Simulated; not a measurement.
# How much light SrWO₄ reflects

SrWO₄ (space group I4₁/a, No. 88); a = 5.405 Å and c = 11.837 Å. The program computed the response with PBEsol, from independent transitions between the bands, on a mesh of 6 × 6 × 6 k-points with the bands interpolated in between, with Gaussian lines of 0.17 eV full width. The curve follows from the dielectric function for the field along the optic axis.

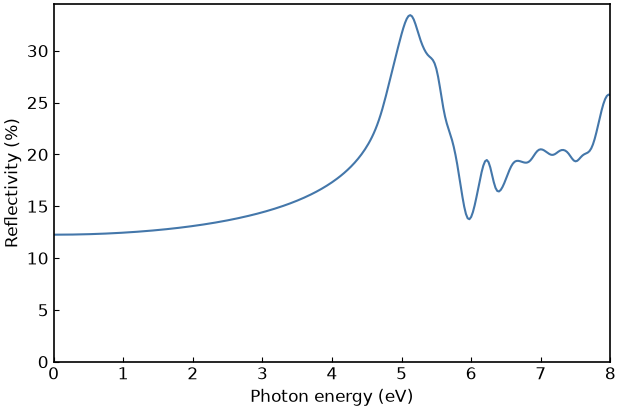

At normal incidence a surface in air reflects 13.1 % of light of 2.0 eV. In the range shown reflectivity peaks at 5.1 eV with 33 %.

Excitons, which would raise the index near the gap, are left out. Local fields are left out too. PBEsol as a rule gives too small a gap, and with it too large a refractive index. Spin–orbit coupling, sizeable for W, isn't included.

Run time: 99 s on 4 threads of Arm Neoverse V2, shared host (SCF, optical response and bands, PBEsol, SrWO4, 12 atoms, k-mesh 5×5×5, cutoff 420 eV, dense mesh 6×6×6).
